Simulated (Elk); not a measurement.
## K2Se (Fm-3m): optical spectra by all-electron TDDFT kernels and BSE

Wanted: ε₂ and ε(0) of K2Se (Fm-3m) at five levels, with cost.

Program: Elk 11.2.3 (patched build). Level of theory: LDA with a scissors shift, linear response and BSE, all-electron APW+lo. Results are calculated unless marked as measured.

**1. The starting structure**

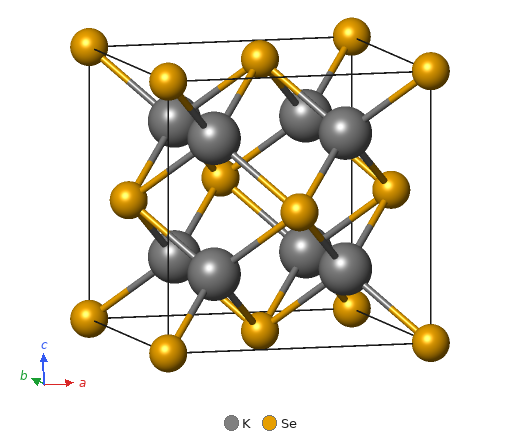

The cell as given, slightly off an axis (potassium grey, selenium orange). This picture shows the conventional cell, with its axes. Some periodic images of atoms are drawn too.

The cell and positions come from the Crystallography Open Database and are kept as given unless a step says otherwise.

**2. Ground state**

elk.in

```
tasks
  0

xctype
  3

rgkmax
  8.5

gmaxvr
  18.0

lmaxapw
  10

lmaxo
  8

nxlo
  2

lorbcnd
  .true.

autolinengy
  .true.

tshift
  .false.

ngridk
  6 6 6

swidth
  0.0005

maxscl
  80

sppath
  './'

avec
  0.0000000000 7.2527688663 7.2527688663
  7.2527688663 0.0000000000 7.2527688663
  7.2527688663 7.2527688663 0.0000000000

atoms
  2
  'K.in'
  2
  0.2500000000 0.2500000000 0.2500000000
  0.7500000000 0.7500000000 0.7500000000
  'Se.in'
  1
  0.0000000000 0.0000000000 0.0000000000
```

On the command line:

```bash
$ OMP_NUM_THREADS=4 elk > log
```

Numbers of over 12 decimals in the logs are rounded to 6 here.

Output:

```text
┌─────────────────────────┐
│ Elk code version 11.2.3 │
└─────────────────────────┘

All units are atomic (Hartree, Bohr, etc.)

┌─────────────────────────────────────────────────┐
│ Ground-state run starting from atomic densities │
└─────────────────────────────────────────────────┘

Lattice vectors :
   0.000000000       7.252768866       7.252768866
   7.252768866       0.000000000       7.252768866
   7.252768866       7.252768866       0.000000000

Reciprocal lattice vectors :
 -0.4331576963      0.4331576963      0.4331576963
  0.4331576963     -0.4331576963      0.4331576963
  0.4331576963      0.4331576963     -0.4331576963

Unit cell volume      :    763.0298147
Brillouin zone volume :   0.3250858730

Muffin-tin inner radius fraction :   0.1000000000E-01

Nuclei treated as point charges

Species : 1 (K)
 parameters loaded from : K.in
 name : potassium
 nuclear charge    :   -19.00000000
 electronic charge :    19.00000000
 atomic mass :    71271.84090
 muffin-tin radius :    2.400000000
 number of radial points in muffin-tin :    497
 inner part over the whole radius :   0.9891652203E-02
 number on inner part of muffin-tin    :    349
 approximate nuclear radius :   0.6514746337E-04
 number of mesh points to nuclear radius :    160
 atomic positions (lattice), magnetic fields (Cartesian) :
  1 :   0.25000000  0.25000000  0.25000000    0.00000000  0.00000000  0.00000000
  2 :  -0.25000000 -0.25000000 -0.25000000    0.00000000  0.00000000  0.00000000

Species : 2 (Se)
 parameters loaded from : Se.in
 name : selenium
 nuclear charge    :   -34.00000000
 electronic charge :    34.00000000
 atomic mass :    143935.2749
 muffin-tin radius :    2.400000000
 number of radial points in muffin-tin :    497
 inner part over the whole radius :   0.9976188588E-02
 number on inner part of muffin-tin    :    352
 approximate nuclear radius :   0.7785908700E-04
 number of mesh points to nuclear radius :    172
 atomic positions (lattice), magnetic fields (Cartesian) :
  1 :   0.00000000  0.00000000  0.00000000    0.00000000  0.00000000  0.00000000

Total number of atoms per unit cell :    3
Total muffin-tin volume :    173.7175074
 ratio of muffin-tin to unit cell volume :   0.2276680465

Spin treatment :
 spin-unpolarised

Number of Bravais lattice symmetries :   48
Number of crystal symmetries         :   48
Crystal has inversion symmetry
Real symmetric eigensolver will be used

k-point grid :      6     6     6
k-point offset :    0.000000000       0.000000000       0.000000000
k-point set is reduced with full crystal symmetry group
Total number of k-points :       16

Muffin-tin radius times maximum |G+k| :    8.500000000
 using average radius
Maximum |G+k| for APW functions       :    3.541666667
Maximum (1/2)|G+k|²                   :    6.271701389
Maximum |G| for potential and density :    18.00000000
[...]
electron kinetic            :      3693.4500962761
 core electron kinetic       :      3413.1163494381
 Coulomb                     :     -7173.5160161380
 Coulomb potential           :     -5594.6773196945
 nuclear-nuclear             :     -395.34420839913
 electron-nuclear            :     -7967.5351209335
 Hartree                     :      1189.3633131946
 Madelung                    :     -4376.1773562908
 xc potential                :     -208.34758003452
 exchange                    :     -142.69487569335
 correlation                 :     -6.109248
 electron entropic           :    -0.12085137363984E-11
 total energy                :     -3628.8700435120

Difference between fixed linearisation and Fermi energies (dlefe) :  -0.2565942563

Density of states at Fermi energy :   0.2000404938E-06
 (states/Hartree/unit cell)

Estimated indirect band gap :   0.1187245865
 from k-point 13 to k-point 1
Estimated direct band gap   :   0.1233109159
 at k-point 1

Charges :
 core                        :    38.00000000
 valence                     :    34.00000000
 interstitial                :    3.981688686
 muffin-tins (core leakage)
  species : 1 (K)
   atom 1                    :    17.53691081     ( -0.3352420444E-05)
   atom 2                    :    17.53691081     ( -0.3352420444E-05)
  species : 2 (Se)
   atom 1                    :    32.94448969     (  0.5342700865E-04)
 total in muffin-tins        :    68.01831131
 total calculated charge     :    71.99996483
 total charge                :    72.00000000
 error                       :   0.3517361900E-04

[... loops left out ...]

┌──────────────────┐
│ Loop number : 15 │
└──────────────────┘

Energies :
 Fermi                       :     0.34789974917727E-01
 sum of occupied eigenvalues :     -2102.6121754024
 electron kinetic            :      3692.7567107787
 core electron kinetic       :      3413.2761835935
 Coulomb                     :     -7172.5299020809
 Coulomb potential           :     -5598.5918313192
 nuclear-nuclear             :     -395.34420839913
 electron-nuclear            :     -7961.6742507023
 Hartree                     :      1184.4885570205
 Madelung                    :     -4373.2339864213
 xc potential                :     -196.77705486192
 exchange                    :     -142.54591081052
 correlation                 :     -6.100279
 electron entropic           :    -0.12110146812983E-11
 total energy                :     -3628.4193810534

Difference between fixed linearisation and Fermi energies (dlefe) :  -0.1095809929

Density of states at Fermi energy :   0.2000157500E-06
 (states/Hartree/unit cell)

Estimated indirect band gap :   0.6965742400E-01
 from k-point 13 to k-point 1
Estimated direct band gap   :   0.7487203687E-01
 at k-point 1

Charges :
 core                        :    38.00000000
 valence                     :    34.00000000
 interstitial                :    4.340863865
 muffin-tins (core leakage)
  species : 1 (K)
   atom 1                    :    17.58854142     ( -0.3353630731E-05)
   atom 2                    :    17.58854142     ( -0.3353630731E-05)
  species : 2 (Se)
   atom 1                    :    32.48205330     (  0.5316122265E-04)
 total in muffin-tins        :    67.65913614
 total calculated charge     :    71.99996324
 total charge                :    72.00000000
 error                       :   0.3675666005E-04

┌──────────────────────────────┐
│ Self-consistent loop stopped │
└──────────────────────────────┘

Wrote STATE.OUT
```

Run time: 25 s. Hardware: 4 threads of Arm Neoverse V1, shared host; peak memory 0.34 GiB.

Gap 1.90 eV, least direct gap 2.04 eV on this mesh.

**3. TB09 potential**

The TB09 potential is fitted to give wider gaps than a GGA at the cost of a density functional; the difference of the two least direct gaps sets the scissors shift.

elk.in, as its differences from that of step 2:

```diff
@@ -4,3 +4,3 @@
 xctype
-  3
+  100 208 12
 
@@ -18,9 +18,3 @@
 
-nxlo
-  2
-
 lorbcnd
-  .true.
-
-autolinengy
   .true.
@@ -37,3 +31,12 @@
 maxscl
-  80
+  35
+
+mixtype
+  3
+
+epspot
+  1.e-5
+
+epsengy
+  1.0
```

On the command line:

```bash
$ OMP_NUM_THREADS=4 elk > log
```

Output:

```text
┌─────────────────────────┐
│ Elk code version 11.2.3 │
└─────────────────────────┘

All units are atomic (Hartree, Bohr, etc.)

┌─────────────────────────────────────────────────┐
│ Ground-state run starting from atomic densities │
└─────────────────────────────────────────────────┘

Lattice vectors :
   0.000000000       7.252768866       7.252768866
   7.252768866       0.000000000       7.252768866
   7.252768866       7.252768866       0.000000000

Reciprocal lattice vectors :
 -0.4331576963      0.4331576963      0.4331576963
[...]
muffin-tins (core leakage)
  species : 1 (K)
   atom 1                    :    17.66458178     ( -0.1116376662E-06)
   atom 2                    :    17.66458178     ( -0.1116376662E-06)
  species : 2 (Se)
   atom 1                    :    32.62924412     (  0.5272151423E-04)
 total in muffin-tins        :    67.95840768
 total calculated charge     :    71.99995789
 total charge                :    72.00000000
 error                       :   0.4210696727E-04

Tran-Blaha '09 constant c :    1.320075671

┌──────────────────────────────┐
│ Self-consistent loop stopped │
└──────────────────────────────┘

Wrote STATE.OUT
[key lines of the parts left out:]
total energy                :     -3479.1257856860
```

Run time: 93 s. Hardware: 4 threads; peak memory 0.37 GiB.

Gap 4.35 eV, least direct gap 4.46 eV on this mesh. The potential's own target was not met, but the gap had settled. The shift taken is 2.422 eV.

**4. Shifted mesh for spectra**

Spectra converge faster on a mesh shifted off the symmetry points, so the states are solved again there.

elk.in, as its differences from that of step 3:

```diff
@@ -4,3 +4,3 @@
 xctype
-  100 208 12
+  3
 
@@ -18,3 +18,9 @@
 
+nxlo
+  2
+
 lorbcnd
+  .true.
+
+autolinengy
   .true.
@@ -25,3 +31,3 @@
 ngridk
-  6 6 6
+  2 2 2
 
@@ -31,12 +37,9 @@
 maxscl
-  35
+  80
 
-mixtype
-  3
+vkloff
+  0.05 0.15 0.25
 
-epspot
-  1.e-5
-
-epsengy
-  1.0
+nempty
+  10
```

On the command line:

```bash
$ OMP_NUM_THREADS=4 elk > log
```

Output:

```text
┌─────────────────────────┐
│ Elk code version 11.2.3 │
└─────────────────────────┘

All units are atomic (Hartree, Bohr, etc.)

┌─────────────────────────────────────────────────┐
│ Ground-state run starting from atomic densities │
└─────────────────────────────────────────────────┘

Lattice vectors :
   0.000000000       7.252768866       7.252768866
   7.252768866       0.000000000       7.252768866
   7.252768866       7.252768866       0.000000000

Reciprocal lattice vectors :
 -0.4331576963      0.4331576963      0.4331576963
[...]
interstitial                :    4.332191203
 muffin-tins (core leakage)
  species : 1 (K)
   atom 1                    :    17.58896535     ( -0.3353634273E-05)
   atom 2                    :    17.58896535     ( -0.3353634273E-05)
  species : 2 (Se)
   atom 1                    :    32.48987809     (  0.5320215485E-04)
 total in muffin-tins        :    67.66780880
 total calculated charge     :    71.99996186
 total charge                :    72.00000000
 error                       :   0.3814432992E-04

┌──────────────────────────────┐
│ Self-consistent loop stopped │
└──────────────────────────────┘

Wrote STATE.OUT
[key lines of the parts left out:]
total energy                :     -3628.4169450197
```

The job ended after 16 s (4 threads; peak memory 0.34 GiB).

Gap 2.16 eV, least direct gap 2.28 eV on this mesh.

**5. Independent particles**

The simplest spectrum: a sum over transitions, no local fields.

elk.in, as its differences from that of step 4:

```diff
@@ -1,3 +1,4 @@
 tasks
-  0
+  120
+  121
 
@@ -33,8 +34,2 @@
 
-swidth
-  0.0005
-
-maxscl
-  80
-
 vkloff
@@ -44,2 +39,20 @@
   10
+
+swidth
+  0.00551
+
+scissor
+  0.08900
+
+gmaxrf
+  2.5
+
+wplot
+  269 100 0
+  0.0 0.4946
+
+optcomp
+  1 1
+  2 2
+  3 3
```

On the command line:

```bash
$ OMP_NUM_THREADS=4 elk > log
```

Output:

```text
┌─────────────────────────────────┐
│ Elk code version 11.2.3 started │
└─────────────────────────────────┘

┌────────────────────┐
│ Current task : 120 │
└────────────────────┘

Info(genpmat): 1 of 8 k-points
Info(genpmat): 2 of 8 k-points
[... further progress lines ...]

Info(writepmat):
 momentum matrix elements written to file PMAT.OUT

┌────────────────────┐
│ Current task : 121 │
└────────────────────┘
Info(dielectric): 1 of 8 k-points
Info(dielectric): 2 of 8 k-points
[... further progress lines ...]

Info(dielectric):
 dielectric tensor written to EPSILON_ij.OUT
 optical conductivity written to SIGMA_ij.OUT
 for components
  i = 1, j = 1
  i = 2, j = 2
  i = 3, j = 3

┌──────────────────┐
│ Elk code stopped │
└──────────────────┘
```

Elapsed: 1.4 s, on 4 threads; peak memory 0.23 GiB; 3.3 s of CPU time.

ε(0) = 3.38, tallest peak 7.46 at 7.25 eV.

**6. RPA with local fields**

Local fields come in through the Hartree kernel.

elk.in, as its differences from that of step 5:

```diff
@@ -1,4 +1,3 @@
 tasks
-  120
-  121
+  320
 
@@ -47,3 +46,3 @@
 gmaxrf
-  2.5
+  1.5
 
@@ -57,2 +56,5 @@
   3 3
+
+fxctype
+  1
```

On the command line:

```bash
$ OMP_NUM_THREADS=4 elk > log
```

Output:

```text
┌─────────────────────────────────┐
│ Elk code version 11.2.3 started │
└─────────────────────────────────┘

┌────────────────────┐
│ Current task : 320 │
└────────────────────┘
Info(tddftlr): 1 of 8 k-points
Info(tddftlr): 3 of 8 k-points
[... further progress lines ...]

Info(tddftlr):
 Dielectric tensor written to EPSILON_TDDFT_ij.OUT
 Inverse written to EPSINV_TDDFT_ij.OUT
 Macroscopic part written to EPSM_TDDFT_ij.OUT
 for components
  i = 1, j = 1
  i = 2, j = 2
  i = 3, j = 3

 Faraday angle parameters Δδ and Δβ written to FARADAY.OUT
 MOKE Kerr angle written to KERR_TDDFT.OUT
 Magnetic linear dichroism (MLD) spectrum written to MLD.OUT

 Note that the q-vector is zero and therefore the head of the
 tensor is a 3 × 3 matrix and the wings are 3 × ngrf matrices

┌──────────────────┐
│ Elk code stopped │
└──────────────────┘
```

Wall time 4.5 s (4 threads); peak memory 0.29 GiB; 16 s of CPU time.

ε(0) = 2.90, tallest peak 5.48 at 4.75 eV.

**7. Bootstrap kernel**

The bootstrap kernel is long-ranged and tied to the screening, and can bind an exciton.

elk.in, as its differences from that of step 6:

```diff
@@ -58,3 +58,3 @@
 fxctype
-  1
+  210
```

On the command line:

```bash
$ OMP_NUM_THREADS=4 elk > log
```

Output:

```text
┌─────────────────────────────────┐
│ Elk code version 11.2.3 started │
└─────────────────────────────────┘

┌────────────────────┐
│ Current task : 320 │
└────────────────────┘
Info(tddftlr): 1 of 8 k-points
Info(tddftlr): 2 of 8 k-points
[... further progress lines ...]
Info(tddftlr): done 10 bootstrap iterations
 head of matrix v⁻¹⸍² f_xc v⁻¹⸍² :   0.2198849209
  multiplied by -4π gives α :   -2.763155408

Info(tddftlr):
 Dielectric tensor written to EPSILON_TDDFT_ij.OUT
 Inverse written to EPSINV_TDDFT_ij.OUT
 Macroscopic part written to EPSM_TDDFT_ij.OUT
 for components
  i = 1, j = 1
  i = 2, j = 2
  i = 3, j = 3

 Faraday angle parameters Δδ and Δβ written to FARADAY.OUT
 MOKE Kerr angle written to KERR_TDDFT.OUT
 Magnetic linear dichroism (MLD) spectrum written to MLD.OUT

 Note that the q-vector is zero and therefore the head of the
 tensor is a 3 × 3 matrix and the wings are 3 × ngrf matrices

┌──────────────────┐
│ Elk code stopped │
└──────────────────┘
```

The job ended after 5.6 s (4 threads; peak memory 0.28 GiB).

ε(0) = 3.36, tallest peak 8.97 at 4.55 eV.

**8. Adiabatic LDA kernel**

A local kernel lacks the 1/q² term that binds excitons in a solid.

elk.in, as its differences from that of step 7:

```diff
@@ -58,3 +58,3 @@
 fxctype
-  210
+  3
```

On the command line:

```bash
$ OMP_NUM_THREADS=4 elk > log
```

Output:

```text
┌─────────────────────────────────┐
│ Elk code version 11.2.3 started │
└─────────────────────────────────┘

┌────────────────────┐
│ Current task : 320 │
└────────────────────┘
Info(tddftlr): 1 of 8 k-points
Info(tddftlr): 2 of 8 k-points
[... further progress lines ...]

Info(tddftlr):
 Dielectric tensor written to EPSILON_TDDFT_ij.OUT
 Inverse written to EPSINV_TDDFT_ij.OUT
 Macroscopic part written to EPSM_TDDFT_ij.OUT
 for components
  i = 1, j = 1
  i = 2, j = 2
  i = 3, j = 3

 Faraday angle parameters Δδ and Δβ written to FARADAY.OUT
 MOKE Kerr angle written to KERR_TDDFT.OUT
 Magnetic linear dichroism (MLD) spectrum written to MLD.OUT

 Note that the q-vector is zero and therefore the head of the
 tensor is a 3 × 3 matrix and the wings are 3 × ngrf matrices

┌──────────────────┐
│ Elk code stopped │
└──────────────────┘
```

Wall time 9.7 s (4 threads); peak memory 0.29 GiB.

ε(0) = 3.06, tallest peak 6.18 at 4.70 eV.

**9. Inverse dielectric matrix**

The static inverse dielectric matrix screens the electron-hole attraction in the next steps.

elk.in, as its differences from that of step 8:

```diff
@@ -1,3 +1,3 @@
 tasks
-  320
+  180
 
@@ -46,3 +46,3 @@
 gmaxrf
-  1.5
+  2.5
 
@@ -56,5 +56,2 @@
   3 3
-
-fxctype
-  3
```

On the command line:

```bash
$ OMP_NUM_THREADS=4 elk > log
```

Output:

```text
┌─────────────────────────────────┐
│ Elk code version 11.2.3 started │
└─────────────────────────────────┘

┌────────────────────┐
│ Current task : 180 │
└────────────────────┘

Info(epsinv): 1 of 3 q-points
Info(epsinv): 2 of 3 q-points
Info(epsinv): 3 of 3 q-points

Info(writeepsinv):
 inverse RPA dielectric function, ϵ⁻¹(G,G',q,w), written to EPSINV.OUT

┌──────────────────┐
│ Elk code stopped │
└──────────────────┘
```

It took 22 s on 4 threads; peak memory 0.28 GiB.

**10. BSE**

Light makes an electron and a hole together. The Bethe-Salpeter equation adds their screened attraction and their exchange, in a window of bands around the gap.

elk.in, as its differences from that of step 9:

```diff
@@ -1,3 +1,5 @@
 tasks
-  180
+  185
+  186
+  187
 
@@ -57,2 +59,8 @@
 
+nvbse
+  4
+
+ncbse
+  4
+
 sppath
```

On the command line:

```bash
$ OMP_NUM_THREADS=4 elk > log
```

Output:

```text
┌─────────────────────────────────┐
│ Elk code version 11.2.3 started │
└─────────────────────────────────┘

┌────────────────────┐
│ Current task : 185 │
└────────────────────┘

Info(writehmlbse): setting up BSE Hamiltonian matrix
Info(hmlxbse): 1 of 8 k-points
Info(hmlxbse): 2 of 8 k-points
[... further progress lines ...]

Info(writehmlbse): BSE Hamiltonian matrix written to HMLBSE.OUT

┌────────────────────┐
│ Current task : 186 │
└────────────────────┘
Info(writeevbse): diagonalising the BSE Hamiltonian matrix

Info(writeevbse):
 BSE eigenvectors and eigenvalues written to EVBSE.OUT
 BSE eigenvalues written to EIGVAL_BSE.OUT

┌────────────────────┐
│ Current task : 187 │
└────────────────────┘

Info(dielectric_bse):
 dielectric tensor written to EPSILON_BSE_ij.OUT
 for components
  i = 1, j = 1
  i = 2, j = 2
  i = 3, j = 3

┌──────────────────┐
│ Elk code stopped │
└──────────────────┘
```

It took 5 s on 4 threads; peak memory 0.29 GiB; 17 s of CPU time.

ε(0) = 3.12, tallest peak 8.84 at 3.40 eV; lowest state 3.393 eV.

The ε₂, BSE has structure finer than the step of the table below, so its rows give means over 1 eV, whole bins alone (the curve runs from 0 to 13.4 eV). Peaks (eV: height): 3.4: 8.84, 4.5: 3.18, 5.7: 6.53.

Broadening 0.15 eV; scissors 2.42 eV from TB09; shifted mesh; transition window only; mean of xx, yy and zz. Limits: finite bands, cutoff and mesh; coarse k mesh; exciton not shown settled in the k mesh. Table of ε₂, BSE by photon energy; means over each step:

```tsv
photon energy (eV)	ε₂, BSE
1	0.0415
2	0.151
3	2.76
4	2.35
5	3.31
6	4.87
7	1.44
8	0.274
9	0.0999
10	0.0360
11	0.0220
12	0.0154
```

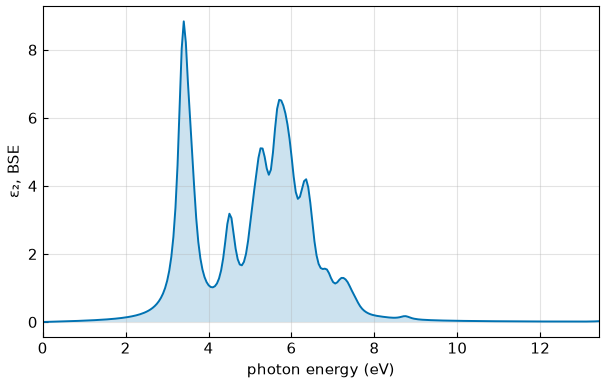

ε₂, BSE, plotted against photon energy.

**11. BSE, triplet (no exchange term)**

elk.in, as its differences from that of step 10:

```diff
@@ -65,2 +65,5 @@
 
+hxbse
+  .false.
+
 sppath
```

On the command line:

```bash
$ OMP_NUM_THREADS=4 elk > log
```

Output:

```text
┌─────────────────────────────────┐
│ Elk code version 11.2.3 started │
└─────────────────────────────────┘

┌────────────────────┐
│ Current task : 185 │
└────────────────────┘

Info(writehmlbse): setting up BSE Hamiltonian matrix
Info(hmldbse): 1 of 8 k-points
Info(hmldbse): 2 of 8 k-points
[... further progress lines ...]

Info(writehmlbse): BSE Hamiltonian matrix written to HMLBSE.OUT

┌────────────────────┐
│ Current task : 186 │
└────────────────────┘
Info(writeevbse): diagonalising the BSE Hamiltonian matrix

Info(writeevbse):
 BSE eigenvectors and eigenvalues written to EVBSE.OUT
 BSE eigenvalues written to EIGVAL_BSE.OUT

┌────────────────────┐
│ Current task : 187 │
└────────────────────┘

Info(dielectric_bse):
 dielectric tensor written to EPSILON_BSE_ij.OUT
 for components
  i = 1, j = 1
  i = 2, j = 2
  i = 3, j = 3

┌──────────────────┐
│ Elk code stopped │
└──────────────────┘
```

Run time: 4.3 s. Hardware: 4 threads; peak memory 0.28 GiB.

The lowest triplet lies at 3.287 eV; without spin-orbit coupling triplets are dark, so no spectrum is read.

(Part 1 of 2 ends here.)

[Paths, hosts, dates, memory and timing lines, banners, echoed tables and standing remarks are left out of the program output.]

[Logs are printed without paths, hosts, clocks, repeated set-up lines and the standing remarks that a program may print on its own settings, such as how far it seeks lower states.]

[Runs of the session that timed out or met a known fault of the program may be left out.]

[Hosts, paths, dates, database ids (printed as entryN), source tags and the programs' standing remarks are cut or masked in the printed files.]
